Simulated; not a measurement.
# Magnons of FeB

FeB, orthorhombic, space group Cmcm (No. 63), with a = 2.905 Å, b = 7.584 Å and c = 2.921 Å. Magnons computed with PBEsol, from exchange couplings between the atomic moments.

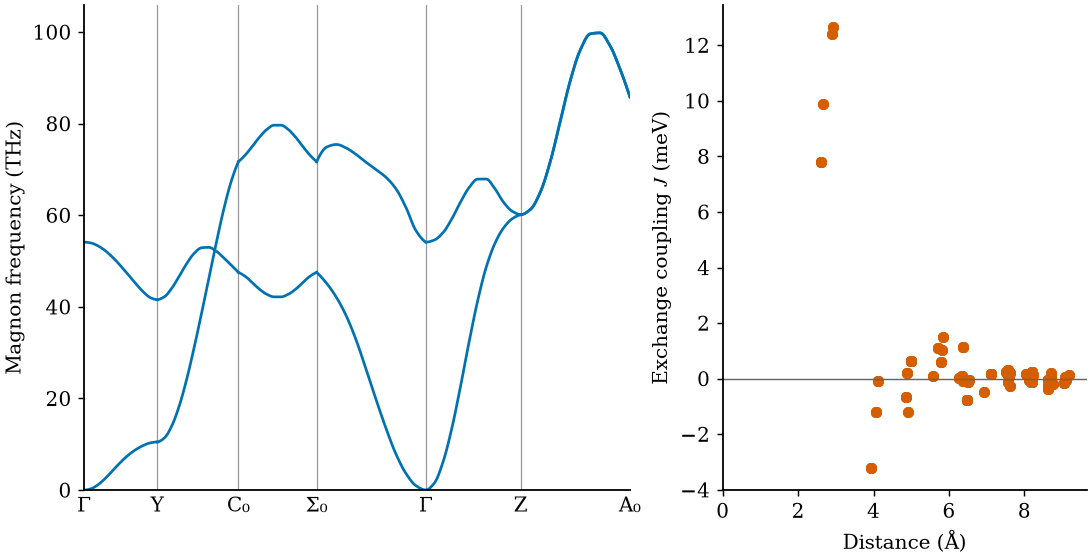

The order computed is ferromagnetic, with moments of 1.46 μB on Fe. It is the lowest of the few orders that were tried for this material, which needn't be the order found in nature. Two branches, one for each magnetic atom of the cell, reach up to 99.84 THz, between A₀ and Z, about 27 % of the way from A₀. From Γ towards Y the energy starts as the square of the wavevector, as it should in a ferromagnet. The right-hand panel shows the strongest couplings. The largest, 12.6 meV between Fe atoms 2.92 Å apart, favours parallel moments. Energies are minus the sum of J e·e′ over all pairs, each counted twice, with unit vectors e. The calculation is adiabatic: no gap from magnetic anisotropy, and no damping, which in a metal can wash out the upper branches.

The structure is taken as given: this run doesn't tell whether it is the form that the compound takes at room conditions.

Run time: 50 min on 4 threads of Arm Neoverse V1, shared host (SCF, exchange couplings and bands, from a saved state, PBEsol, spin-polarised, FeB, 4 atoms, k-mesh 14×14×14, cutoff 420 eV). The earlier runs whose files it reads are not counted.
